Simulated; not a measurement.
## Geometry relaxation of MnW13S28 (charge +1) (part 1 of 5)

- system: MnW13S28 (defect cell, 42 atoms in the cell, total charge +1)
- method: DFT PBE, scalar-relativistic, plane waves, PAW, spin-polarised

The structure derives from a Materials Project entry. It belongs to a series of runs on one base structure; here: Mn on a W site (c), charge +1, atoms relaxed at the host's cell, started again with a moment of 2 μB.

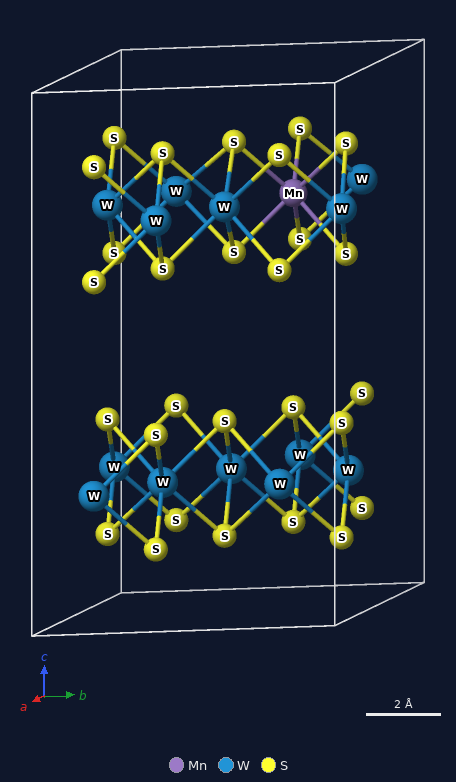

Fig. 1: The input geometry (ball-and-stick view of the cell of the calculation, seen slightly off an axis). An atom can appear more than once, as a periodic image.

## Input file
```yaml
crystal:
  lattice:
    - [6.3755503444, 5.5213885614, 0.0]
    - [1.5938875861, -8.2820828421, 0.0]
    - [0.0, 0.0, -14.871280503]
  atoms:
    - { symbol: Mn, position: [0.3333333333, 0.6666666667, 0.75], spin: 2.0 }
    - { symbol: W, position: [0.1901976532, 0.2380420838, 0.75] }
    - { symbol: W, position: [0.0478444307, 0.8098023468, 0.75] }
    - { symbol: W, position: [0.6183214764, 0.5232927082, 0.75] }
    - { symbol: W, position: [0.4767072918, 0.0950287682, 0.75] }
    - { symbol: W, position: [0.9049712318, 0.3816785236, 0.75] }
    - { symbol: W, position: [0.7619579162, 0.9521555693, 0.75] }
    - { symbol: W, position: [0.5237999495, 0.9047466105, 0.25] }
    - { symbol: W, position: [0.3809466609, 0.4762000505, 0.25] }
    - { symbol: W, position: [0.2381001033, 0.0476169535, 0.25] }
    - { symbol: W, position: [0.8095168502, 0.7618998967, 0.25] }
    - { symbol: W, position: [0.6666666667, 0.3333333333, 0.25] }
    - { symbol: W, position: [0.0952533895, 0.6190533391, 0.25] }
    - { symbol: W, position: [0.9523830465, 0.1904831498, 0.25] }
    - { symbol: S, position: [0.3333333333, 0.6666666667, 0.355458012] }
    - { symbol: S, position: [0.1904810731, 0.2380952807, 0.3554577162] }
    - { symbol: S, position: [0.0476142076, 0.8095189269, 0.3554577162] }
    - { symbol: S, position: [0.6190397685, 0.5238015555, 0.3554598767] }
    - { symbol: S, position: [0.4761984445, 0.0952382131, 0.3554598767] }
    - { symbol: S, position: [0.9047617869, 0.3809602315, 0.3554598767] }
    - { symbol: S, position: [0.7619047193, 0.9523857924, 0.3554577162] }
    - { symbol: S, position: [0.5158579376, 0.8942453078, 0.8515991346] }
    - { symbol: S, position: [0.3783873702, 0.4841420624, 0.8515991346] }
    - { symbol: S, position: [0.2391713898, 0.0482454552, 0.8559212927] }
    - { symbol: S, position: [0.8090740654, 0.7608286102, 0.8559212927] }
    - { symbol: S, position: [0.6666666667, 0.3333333333, 0.8560881671] }
    - { symbol: S, position: [0.1057546922, 0.6216126298, 0.8515991346] }
    - { symbol: S, position: [0.9517545448, 0.1909259346, 0.8559212927] }
    - { symbol: S, position: [0.3333333333, 0.6666666667, 0.144541988] }
    - { symbol: S, position: [0.1904810731, 0.2380952807, 0.1445422838] }
    - { symbol: S, position: [0.0476142076, 0.8095189269, 0.1445422838] }
    - { symbol: S, position: [0.6190397685, 0.5238015555, 0.1445401233] }
    - { symbol: S, position: [0.4761984445, 0.0952382131, 0.1445401233] }
    - { symbol: S, position: [0.9047617869, 0.3809602315, 0.1445401233] }
    - { symbol: S, position: [0.7619047193, 0.9523857924, 0.1445422838] }
    - { symbol: S, position: [0.5158579376, 0.8942453078, 0.6484008654] }
    - { symbol: S, position: [0.3783873702, 0.4841420624, 0.6484008654] }
    - { symbol: S, position: [0.2391713898, 0.0482454552, 0.6440787073] }
    - { symbol: S, position: [0.8090740654, 0.7608286102, 0.6440787073] }
    - { symbol: S, position: [0.6666666667, 0.3333333333, 0.6439118329] }
    - { symbol: S, position: [0.1057546922, 0.6216126298, 0.6484008654] }
    - { symbol: S, position: [0.9517545448, 0.1909259346, 0.6440787073] }
  host:
    lattice:
      - [3.1877751722, 0.0, 0.0]
      - [-1.5938875861, 2.7606942807, 0.0]
      - [0.0, 0.0, 14.871280503]
    atoms:
      - { symbol: W, position: [0.3333333333, 0.6666666667, 0.25] }
      - { symbol: W, position: [0.6666666667, 0.3333333333, 0.75] }
      - { symbol: S, position: [0.3333333333, 0.6666666667, 0.6443541218] }
      - { symbol: S, position: [0.6666666667, 0.3333333333, 0.1443541218] }
      - { symbol: S, position: [0.3333333333, 0.6666666667, 0.8556458782] }
      - { symbol: S, position: [0.6666666667, 0.3333333333, 0.3556458782] }
total_charge: 1
basis:
  ecutwfc: 420
  xc_grid: 2
kpoints:
  mp_grid: { grid: [2, 2, 2], shift: [0.0, 0.0, 0.0] }
hamiltonian:
  xc: pbe
scf:
  occupations: { method: gaussian, width: 0.01 }
output:
  forces: true
  stress: false
  eigenvalues: true
  populations: true
  charged_corrections:
    defect_position: [0.33333333, 0.66666667, 0.75]
    epsilon: [[11.6517, 0.0, 0.0], [0.0, 11.6517, 0.0], [0.0, 0.0, 3.2466]]
  write_density: true
  write_potential: true
  elf: true
  volumetric_format: npy
magnetization:
  spin_polarized: true
relax:
  adjacent_minimum: "off"
  f_tol: 0.025
  max_steps: 45
```

Launched with:
```bash
dft run input.yaml --threads 4 --pin off --max-ram 10240MiB --backend cpu --events-out ev --progress --plain --runs-dir out
```

## Log
```
Engine: dft, x86_64-unknown-linux-gnu
Pseudopotentials: kind: paw
Pseudopotential: Mn, paw, valence charge 15, recommended cutoff 420 eV (normal), Mn.paw
Pseudopotential: W, paw, valence charge 14, recommended cutoff 420 eV (normal), W.paw
Pseudopotential: S, paw, valence charge 6, recommended cutoff 420 eV (normal), S.paw
Functional definition: PBE
  parameter kappa = 0.804
  parameter beta = 0.06672455060314922
  exchange = pbe_x(kappa = kappa, mu = beta*pi^2/3)
  correlation = pbe_c(beta = beta)
Crystal: 42 atoms, lattice volume = 916.120 Å³
Basis set: ecut = 420 eV, 17959 PW (Γ), exchange–correlation on 120×120×200 points (8 copies of the dense FFT grid, shifted against one another)
Bands: 225, of which v1, the nominal top of the filled ones, is band 182 counted from 1 (181 counted from 0)
Symmetry: 6 space group operations
Space group: P-6 (ITA 174), of the structure as read, at distance tolerance 9.7e-5 Å
Magnetic group: BNS 174.133 (UNI 1363), of the structure as read, at distance tolerance 9.7e-5 Å
k-points: 4 of 8
Non-local potential: Mn, projectors of the file, l = 0: 3, l = 1: 2, l = 2: 3, l = 3: 1
Non-local potential: W, projectors of the file, l = 0: 3, l = 1: 2, l = 2: 2, l = 3: 1
Non-local potential: S, projectors of the file, l = 0: 2, l = 1: 2, l = 2: 2
PAW form: soft (Blöchl's): semilocal exchange-correlation on the pseudo side does not see the compensation charge
PAW one-centre angular grid: Mn, 590 points (default); XC on 64 Gauss nodes
PAW one-centre angular grid: W, 590 points (default); XC on 64 Gauss nodes
PAW one-centre angular grid: S, 110 points (default); XC on 64 Gauss nodes
Starting moments: Σ|m| = 2 μB on 1 of 42 sites
Initial wavefunctions: pseudopotential atomic-orbital guess
Functional: x = pbe(κ = 0.804, μ = 0.2195149727645171), c = pbe(β = 0.06672455060314922)
```

The PBE relaxation behind this (42 atoms in its input) took 85 s (wall time) on 4 threads of AMD EPYC 9R45 (Zen 5), with a peak memory of 4.3 GiB. The machine was shared, and the program was a development build.
